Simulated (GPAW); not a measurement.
MgSe (Fm-3m), treated twice.

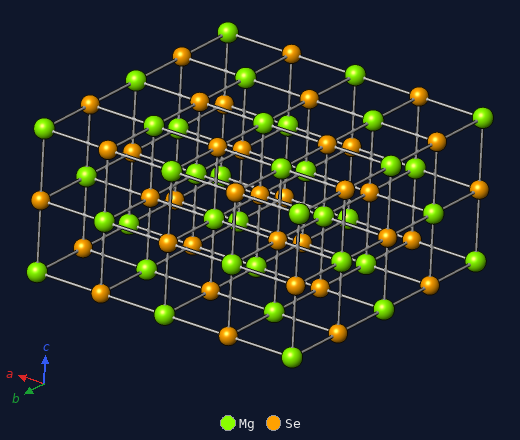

The structure (magnesium green, selenium orange). 2×2×1 conventional cells are drawn. Some periodic images of atoms are drawn too.

The database entry behind the starting cell differs from later determinations by our own check (0.1 to 0.3 % short, probably kX units), so it need not match the best structure at ambient conditions.

```xyz
2
Lattice="0.0000 2.7255 2.7255 2.7255 0.0000 2.7255 2.7255 2.7255 0.0000" Properties=species:S:1:pos:R:3 pbc="T T T"
Mg    0.0000    0.0000    0.0000
Se    2.7255    2.7255    2.7255
```

The cell and positions come from the Crystallography Open Database and are kept as given unless a step says otherwise.

The first (GPAW, G0W0 on PBE, PAW, 4×4×4 mesh, 128 bands, screening to 125 eV, Godby-Needs plasmon pole) moved the gap on the mesh from 1.82 eV to 2.92 eV.

**Question.** What gap does the second give (GPAW, G0W0 on PBE, PAW, 4×4×4 mesh, 128 bands, screening to 125 eV, multipole)?

2.91 eV, that is −0.01 eV from the first. These two treatments agree here; that need not hold for other pole counts or grids.

These stock PAW sets were not made for GW; the filled d or f shell of Se lies in the frozen core, which bears on start and correction.

In the G0W0 run levels were corrected at 2 k points alone, so a gap called «on the mesh» is the least over those, and an edge elsewhere would be missed.

Wall times in the study that this comes from, which may hold more runs than are used here (GPAW, PBE, MgSe, 2 atoms, k-mesh 4×4×4, cutoff 450 eV), all on 4 MPI ranks of Arm Neoverse V2, shared host:

| run | bands | screening cutoff | frequencies | wall time |
| --- | --- | --- | --- | --- |
| states at fixed density | 138 | – | – | 4.1 s |
| G0W0 | 128 | 125 eV | plasmon pole | 16 s |
| G0W0 | 128 | 125 eV | – | 31 s |

Each time is that of one step. Some steps read the files of earlier runs, which need not all be listed here.

[Paths, hosts, dates, memory and timing lines, banners, echoed tables and standing remarks are left out of the program output.]

[Logs are printed without paths, hosts, clocks, repeated set-up lines and the standing remarks that a program may print on its own settings, such as how far it seeks lower states.]

[Runs of the session that timed out or met a known fault of the program may be left out.]

[Hosts, paths, dates, database ids (printed as entryN), source tags and the programs' standing remarks are cut or masked in the printed files.]
